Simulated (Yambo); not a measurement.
# Optical absorption of BeTe with and without excitons

BeTe in the cubic space group F4̄3m, a = 5.663 Å. Yambo solved the Bethe–Salpeter equation on PBE bands, whose empty ones were raised by 1.04 eV, with 3 filled and 4 empty bands. The dashed curve leaves the interaction of electron and hole out. All lines were widened by a Gaussian of 0.40 eV.

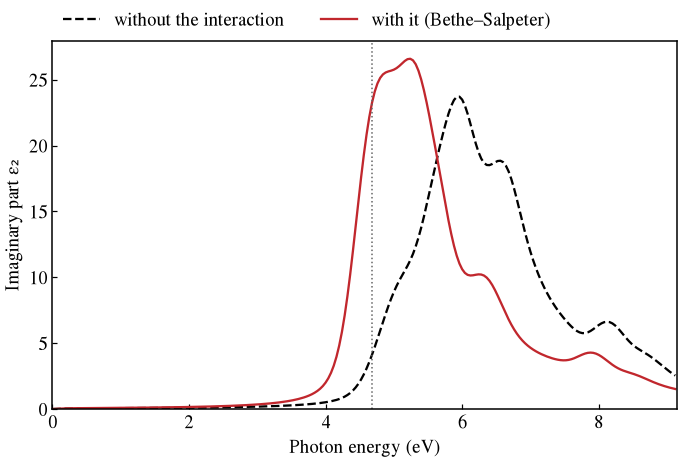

The dotted line marks the smallest vertical gap on the mesh, 4.68 eV. The interaction adds strength to the first part of the spectrum. The tallest peak lies at 5.2 eV with the interaction and at 6.0 eV without.

On a mesh of 12 × 12 × 12 k-points a binding energy isn't settled, but the trend is clear. All energies rest on the gap that was put in, which can be off by over 1 eV. Only the bands nearest the gap take part, so both curves lack strength, most of all at high energy. Spin–orbit coupling, sizeable for Te, isn't included.

Values given without a source come from calculations.

Cost of the run (Yambo, BSE, from stored screening, PBE, BeTe, 2 atoms, k-mesh 12×12×12, cutoff 88 Ry, 4 empty bands): 11 min of wall time on 4 MPI ranks of Arm Neoverse V1, shared host. The earlier runs whose files it reads are not counted.
